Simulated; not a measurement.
# Single-point calculation of BaTiO$_{3}$

The run: single-point calculation of BaTiO$_{3}$ (Pm, 10 atoms in the cell). Method and program: DFT r2SCAN+U, scalar-relativistic, plane waves, PAW, Ueff = 4 eV on Ti d, no spin polarisation.

The structure derives from an entry of the Crystallography Open Database. It belongs to a series of runs on one base structure; here: mode 17 (292.7 1/cm) frozen in, largest displacement +0.030 A. Figures and captions count atoms from 1; the log counts them from 0 in places.

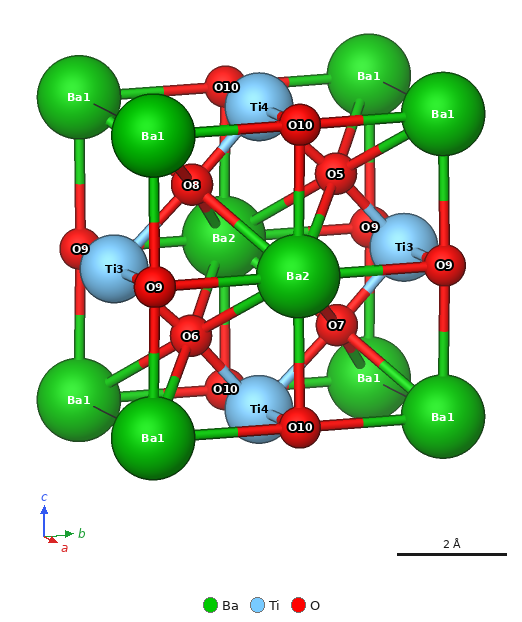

Fig. 1: The input geometry (ball-and-stick view of the cell of the calculation, seen slightly off an axis; atoms are numbered from 1 in the order of the input). An atom can appear more than once, as a periodic image.

Input:
```yaml
crystal:
  lattice:
    - [0.0, -2.8424767306, -2.8480072403]
    - [-3.9951440287, 2.8424767306, -2.8480072403]
    - [3.9951440287, 2.8424767306, -2.8480072403]
  atoms:
    - { symbol: Ba, position: [0.9955754512, 0.9978061854, 0.9978061854] }
    - { symbol: Ba, position: [0.9955754512, 0.4978061854, 0.4978061854] }
    - { symbol: Ti, position: [0.4863475348, 0.9932514458, 0.4932514458] }
    - { symbol: Ti, position: [0.4863475348, 0.4932514458, 0.9932514458] }
    - { symbol: O, position: [0.5000325314, 0.7552933035, 0.7552933035] }
    - { symbol: O, position: [0.5000325314, 0.2552933035, 0.2552933035] }
    - { symbol: O, position: [0.5101825062, 0.7559409404, 0.2559409404] }
    - { symbol: O, position: [0.5101825062, 0.2559409404, 0.7559409404] }
    - { symbol: O, position: [0.0119354629, -0.0005498462, 0.4994501538] }
    - { symbol: O, position: [0.0119354629, 0.4994501538, -0.0005498462] }
basis:
  ecutwfc: 500
kpoints:
  mp_grid: { grid: [6, 4, 4] }
hamiltonian:
  xc: r2scan
  hubbard: { sites: [{ species: Ti, l: d, u_eff: 4.0 }] }
scf:
  occupations: { method: gaussian, width: 0.05 }
output:
  forces: true
  stress: true
  eigenvalues: true
  write_density: true
  write_potential: true
  elf: true
  volumetric_format: npy
```

Run on 2 threads of AMD EPYC (Zen 5), 32 GiB of memory available, shared host.

Run as:
```bash
dft run input.yaml --threads 2 --pin off --max-ram 5120MiB --backend cpu --events-out ev --progress --plain --runs-dir out
```

Output:
```
Ba: projections on atomic orbitals take those of the free atom [Kr 4d10] 5s2 5p6 6s2, of charge +0.00 (hamiltonian.pseudopotentials.projection_atoms); the dataset's partial waves leave at most 9.7e-6 of an orbital's norm unspanned inside its sphere
Ti: projections on atomic orbitals take those of the free atom [Ne] 3s2 3p6 3d2 4s2, of charge +0.00 (hamiltonian.pseudopotentials.projection_atoms); the dataset's partial waves leave at most 4.1e-7 of an orbital's norm unspanned inside its sphere
O: projections on atomic orbitals take those of the free atom [He] 2s2 2p4, of charge +0.00 (hamiltonian.pseudopotentials.projection_atoms); the dataset's partial waves leave at most 1.9e-8 of an orbital's norm unspanned inside its sphere
Engine: dft, x86_64-unknown-linux-gnu
Pseudopotentials: kind: paw
Pseudopotential: Ba, paw, valence charge 10, recommended cutoff 500 eV (meta_gga), Ba.paw
Pseudopotential: Ti, paw, valence charge 12, recommended cutoff 500 eV (meta_gga), Ti.paw
Pseudopotential: O, paw, valence charge 6, recommended cutoff 500 eV (meta_gga), O.paw
Functional definition: r2SCAN
  parameter k0 = 0.174
  parameter k1 = 0.065
  parameter a1 = 4.9479
  exchange = r2scan_x(k0 = k0, k1 = k1, a1 = a1)
  correlation = r2scan_c
Crystal: 10 atoms, lattice volume = 129.369 Å³
Basis set: ecut = 500 eV, 3291 PW (Γ), exchange–correlation on 120×180×180 points (64 copies of the dense FFT grid, shifted against one another)
Bands: 50, of which v1, the nominal top of the filled ones, is band 40 counted from 1 (39 counted from 0)
Symmetry: 4 space group operations
Space group: Pm (ITA 6), of the structure as read, at distance tolerance 5.1e-5 Å
k-points: 34 of 96 (time reversal used)
Non-local potential: Ba, projectors of the file, l = 0: 3, l = 1: 2, l = 2: 2, l = 3: 2
Non-local potential: Ti, projectors of the file, l = 0: 3, l = 1: 2, l = 2: 3, l = 3: 1
Non-local potential: O, projectors of the file, l = 0: 2, l = 1: 2, l = 2: 1
PAW form: soft (Blöchl's): semilocal exchange-correlation on the pseudo side does not see the compensation charge
PAW frozen core: Ba, regenerated for the run's functional (the file was generated under x = pbe(κ = 0.804, μ = 0.2195149727645171), c = pbe(β = 0.06672455060314922))
PAW frozen core: Ti, regenerated for the run's functional (the file was generated under x = pbe(κ = 0.804, μ = 0.2195149727645171), c = pbe(β = 0.06672455060314922))
PAW frozen core: O, regenerated for the run's functional (the file was generated under x = pbe(κ = 0.804, μ = 0.2195149727645171), c = pbe(β = 0.06672455060314922))
PAW one-centre angular grid: Ba, 302 points (default); XC on 160 Gauss nodes
PAW one-centre angular grid: Ti, 590 points (default); XC on 160 Gauss nodes
PAW one-centre angular grid: O, 302 points (default); XC on 160 Gauss nodes
Initial density: superposition of atomic densities (chi_scale 0.1, normalization cell, long waves of neutral atoms under a Hubbard term (reshape's long-wave potential 0.00 eV rms, cloud 2.81 Å wide))
Initial wavefunctions: pseudopotential atomic-orbital guess
Functional: x = r2scan, c = r2scan; τ floored in thin density (d = 2e-4 eV/Å³)
SCF iter   1: F=—  HF=-20361.658250 eV  |F-HF|=—  |Δ(HF+E_count)|=         —  Δρ=6.81e-2  dr2=8.40e0  dr2_τ=7.32e-1  ethr=3.10e-3  ⟨swp⟩=8.3  Hψ=7910  notcnv=0
preconditioner: auto → Resta (q_TF=auto, 2.518 Å⁻¹)  ε∞=4.7  [insulator: Δε(μ)=4.268 eV  Ē_g=13.146 eV  σ=0.050 eV  W_gap=1.00  n_scr=38 (ndim 8)  ℏωp=25.3 eV  f_vac=0.000  D(μ)=0.00/eV (n_scr^D=0)  ε∞_Penn≈4.7]
SCF iter   2: F=—  HF=-20360.843978 eV  |F-HF|=—  |Δ(HF+E_count)|=   8.14e-1  Δρ=3.42e-2  dr2=1.22e0  dr2_τ=1.93e-1  ethr=3.10e-3  ⟨swp⟩=4.0  Hψ=3933  notcnv=0  defer=99
SCF iter   3: F=—  HF=-20360.847735 eV  |F-HF|=—  |Δ(HF+E_count)|=   3.76e-3  Δρ=1.37e-2  dr2=2.58e-1  dr2_τ=2.27e-2  ethr=1.52e-3  ⟨swp⟩=2.4  Hψ=2485  notcnv=0  defer=99
SCF iter   4: F=—  HF=-20360.870316 eV  |F-HF|=—  |Δ(HF+E_count)|=   2.26e-2  Δρ=6.01e-3  dr2=3.83e-2  dr2_τ=5.85e-3  ethr=3.22e-4  ⟨swp⟩=2.6  Hψ=2942  notcnv=0  defer=97
SCF iter   5: F=—  HF=-20360.869971 eV  |F-HF|=—  |Δ(HF+E_count)|=   3.45e-4  Δρ=1.92e-3  dr2=4.67e-3  dr2_τ=3.91e-4  ethr=4.79e-5  ⟨swp⟩=3.4  Hψ=3382  notcnv=0  defer=75
SCF iter   6: F=—  HF=-20360.869740 eV  |F-HF|=—  |Δ(HF+E_count)|=   2.31e-4  Δρ=4.57e-4  dr2=3.09e-4  dr2_τ=2.46e-5  ethr=5.83e-6  ⟨swp⟩=2.5  Hψ=2900  notcnv=0  defer=75
SCF iter   7: F=—  HF=-20360.869731 eV  |F-HF|=—  |Δ(HF+E_count)|=   9.54e-6  Δρ=2.09e-4  dr2=5.47e-5  dr2_τ=4.92e-6  ethr=3.86e-7  ⟨swp⟩=2.0  Hψ=2298  notcnv=0  defer=75
SCF iter   8: F=—  HF=-20360.869728 eV  |F-HF|=—  |Δ(HF+E_count)|=   2.83e-6  Δρ=3.88e-5  dr2=1.15e-6  dr2_τ=2.47e-7  ethr=6.83e-8  ⟨swp⟩=2.0  Hψ=2570  notcnv=0  defer=75
SCF iter   9: F=-20360.869729 eV  HF=-20360.869729 eV  |F-HF|=3.18e-8  |Δ(HF+E_count)|=   7.04e-7  Δρ=5.89e-6  dr2=2.59e-8  dr2_τ=5.20e-9  ethr=1.25e-10  ⟨swp⟩=15.6  Hψ=13386  notcnv=0
SCF 1 converged in 9 iterations: F = -20360.869729 eV  dr2 = 2.59e-8
  greatest PAW one-centre occupation: 1.000 electrons in one spin orbital (limit 2), on the Ti atom at site 3 (counted from 0), in its partial waves of l = 0
```

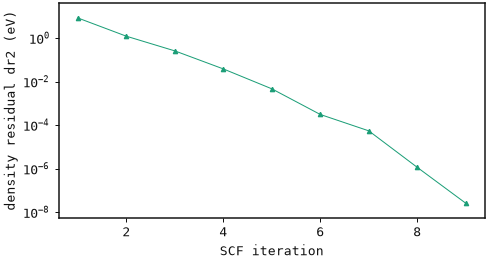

Fig. 2: Convergence of the self-consistent field: density residual dr2 against the SCF iteration. The residual falls at every step.

```
SCF converged after 9 iterations
Free energy (F): -20360.869729 eV
Harris-Foulkes:  -20360.869729 eV  (|F-HF|=3.18e-8)
Internal energy: -20360.869729 eV  (E = F + TS)
E sigma→0 (E₀):  -20360.869729 eV
Fermi energy:    11.451343 eV
--- Per-component energies (eV) ---
  E_band       = -362.233631
  E_kinetic    = 1946.453672
  E_local      = -4210.567167  (includes V_loc(G=0)·N_el)
  E_nonlocal   = 395.943973
  E_hartree    = 1638.028175
  E_xc         = -951.282731
  E_vxc        = -1209.231186  (∫ρ·V_xc dr)
  E_hubbard    = 6.522645  (on-site DFT+U / exact-exchange correction)
  E_vhub       = 4.607879  (the Hubbard potential's part of the band-sum identity)
  E_paw        = -13568.325580  (= ΣΔE_a)
  E_vpaw       = -638.998516  (= ΣTr[D̂ρ^β])
  E_aug_tail   = 0.006291  (compensation charges beyond the density's cutoff)
  E_vtau       = 73.496281  (kinetic-family band-sum trace: ∫τ·v_τ [+ j·A + Jᵃ·Aᵃ] dr)
  E_ewald      = -5617.091279
  E_core_change = -0.557728  (= ΣΔE_core)
  E_smearing   = -0.000000  (= −TS)
  E_closure    = 0.000000  (closes the sum)
  Σ components = -20360.869729   (vs F -20360.869729, Δ=0.00e0)
--- Forces (eV/Å), atoms counted from 1 ---
  atom   1  Ba     0.00000000    -0.00452984     0.00033103
  atom   2  Ba     0.00000000    -0.00452984     0.00033103
  atom   3  Ti     0.00000000    -0.00764266    -0.00184201
  atom   4  Ti     0.00000000    -0.00764266    -0.00184201
  atom   5  O     -0.00000000    -0.15116341     0.00150581
  atom   6  O     -0.00000000    -0.15116341     0.00150581
  atom   7  O      0.00000000     0.08232382     0.08111494
  atom   8  O      0.00000000     0.08232382     0.08111494
  atom   9  O     -0.00000000     0.08100215    -0.08098954
  atom  10  O     -0.00000000     0.08100215    -0.08098954
  max |Σ_I F_I| component: 2.40e-4 eV/Å
--- Stress (GPa, compression-positive) ---
       -0.000570       0.000000      -0.000000
        0.000000      -0.005734       0.137715
       -0.000000       0.137714       0.023969
  P = ⅓ Tr σ = 0.0059 GPa (0.059 kbar)
--- Band table (eV; the first three rows and the last of 34) ---
  k-point 0: bands = ["-49.8527", "-49.8505", "-25.0013", "-24.9825", "-24.9623", "-24.9572", "-24.9569", "-24.9359", "-15.3489", "-15.1216", "-7.8199", "-7.4394", "-7.1227", "-7.0938", "-7.0657", "-7.0642", "-0.2080", "-0.1845", "-0.1342", "-0.1338", "-0.1211", "0.2446", "5.5920", "6.1675", "6.2276", "7.5252", "7.5719", "7.5796", "7.5882", "7.6058", "8.1420", "8.7897", "8.8040", "8.8794", "9.1264", "9.1482", "9.7114", "9.7497", "9.7575", "9.9893", "12.8641", "12.9378", "12.9736", "14.2038", "14.2474", "14.2494", "14.2822", "14.5717", "14.9892", "15.6579"]
  k-point 1: bands = ["-49.8524", "-49.8509", "-24.9951", "-24.9757", "-24.9661", "-24.9591", "-24.9574", "-24.9428", "-15.3130", "-15.1520", "-7.8185", "-7.6063", "-7.0956", "-7.0891", "-7.0602", "-7.0120", "-0.1859", "-0.1365", "-0.0805", "-0.0436", "0.0198", "0.1873", "5.8493", "6.3405", "6.5893", "7.1839", "7.4163", "7.4556", "7.5332", "7.6949", "8.3823", "8.4231", "8.5555", "8.8277", "8.8775", "9.0890", "9.0920", "9.5848", "9.6368", "9.8197", "13.0464", "13.1725", "13.2556", "14.0132", "14.1111", "14.3678", "14.4489", "14.8938", "14.9706", "16.2158"]
  k-point 2: bands = ["-49.8517", "-49.8517", "-24.9804", "-24.9804", "-24.9593", "-24.9593", "-24.9585", "-24.9585", "-15.2299", "-15.2299", "-7.7750", "-7.7750", "-7.0844", "-7.0844", "-7.0193", "-7.0193", "-0.1591", "-0.1591", "0.0494", "0.0494", "0.1469", "0.1469", "6.4326", "6.4326", "6.8776", "6.8776", "7.4444", "7.4444", "7.5057", "7.5057", "8.0828", "8.0828", "8.4188", "8.4188", "8.9793", "8.9793", "9.1387", "9.1387", "9.5489", "9.5489", "13.4991", "13.4991", "13.6771", "13.6771", "13.8606", "13.8606", "14.7938", "14.7938", "16.2042", "16.2042"]
  k-point 33: bands = ["-49.8506", "-49.8505", "-25.0049", "-25.0033", "-24.9998", "-24.9824", "-24.9551", "-24.9326", "-15.1266", "-15.1213", "-7.4355", "-7.4145", "-7.1256", "-7.1220", "-7.1207", "-7.0660", "-0.2082", "-0.1834", "-0.1711", "-0.1663", "0.2453", "0.2528", "5.5933", "5.6170", "6.1439", "6.1628", "6.2151", "6.2188", "7.4740", "7.5378", "7.5647", "7.5865", "8.1610", "8.1888", "9.1364", "9.1426", "9.1435", "9.1707", "9.9178", "9.9911", "14.2555", "14.2676", "14.2742", "14.2801", "14.5446", "14.5902", "15.0009", "15.0960", "17.8780", "17.9519"]
Occupation matrices written to [file]
```

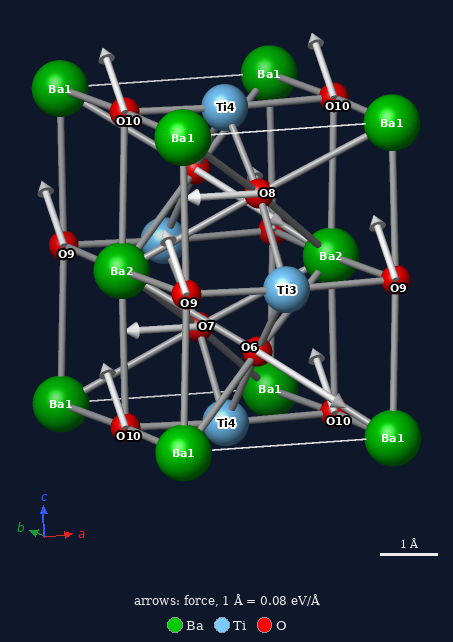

Fig. 3: Forces on the atoms as white arrows (ball-and-stick view of the cell of the calculation, seen slightly off an axis; atoms are numbered from 1 in the order of the input); the smallest are left out. The largest act on O5, O6 (0.15 eV/Å); O7, O8, O9, O10 (0.12 eV/Å). The geometry is not a stationary point of this energy.

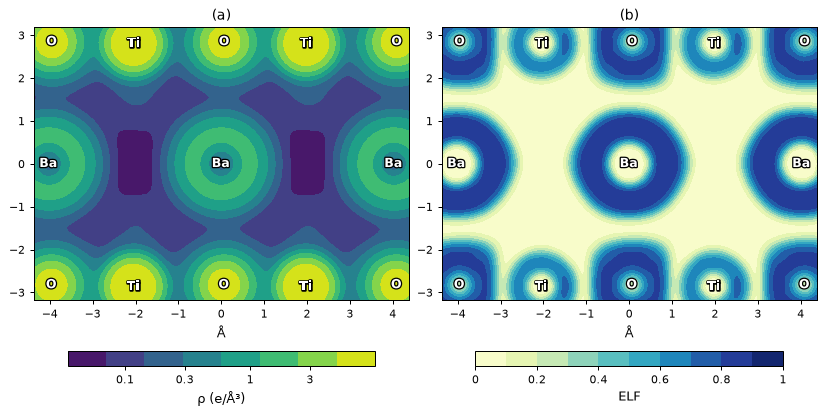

Fig. 4: (a) valence electron density; (b) electron localisation function on the (001) plane of the calculation cell. Atoms in the plane: Ba, Ti and O. Ti–O (1.91 Å): ρ at the midpoint is about 0.81 e/Å³; the ELF is about 0.25 at the midpoint. Ti–O (2.12 Å): the density is about 0.46 e/Å³ at the midpoint; the ELF is about 0.15 at the midpoint. Ba–O (2.83 Å): ρ at the midpoint is about 0.19 e/Å³; the ELF is about 0.10 at the midpoint, as expected for a contact without a shared pair. Away from the nuclei the density in this plane falls to 0.03 e/Å³ at its lowest. The strong features right at Ba and Ti lie inside the PAW spheres (semicore, d or f shells) and say nothing about bonding. Core electrons are frozen (PAW), so the fields are smoothed inside the atomic spheres.

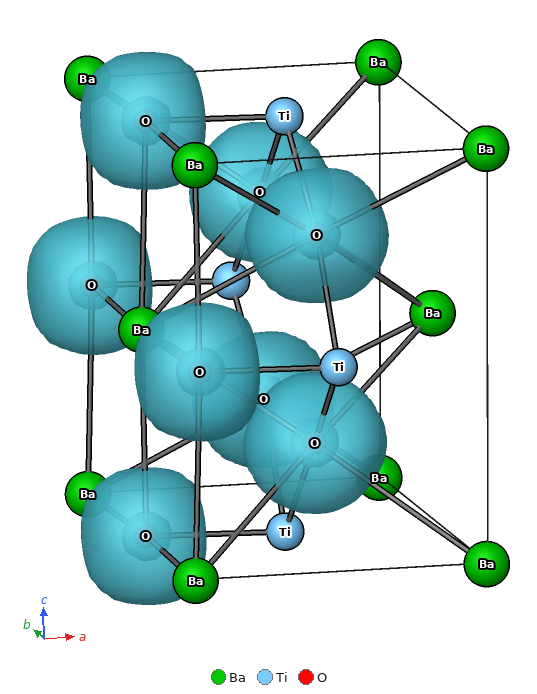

Fig. 5: Isosurface of the ELF at 0.65 (cyan), seen slightly off an axis. Core shells and regions of very low density are left out. Sticks mark near contacts. The outline is the calculation cell. Profiles from the grid: Ti–O (1.91 Å): the ELF is about 0.25 at the midpoint. Ba–O (2.79 Å): the ELF is about 0.10 at the midpoint, as expected for a contact without a shared pair.

Results in brief:

- outcome: converged
- space group (tolerance 0.01 Å): Pm (6)
- electrons treated: 80
- free energy: −20360.8697 eV
- Fermi energy: 11.451 eV
- gap on the k-point mesh: 2.83 eV
- pressure: 0.01 GPa
- largest force (length of the vector): 0.151 eV/Å
- wall time: 15 s (CPU time 29 s)
- peak memory: 0.93 GiB
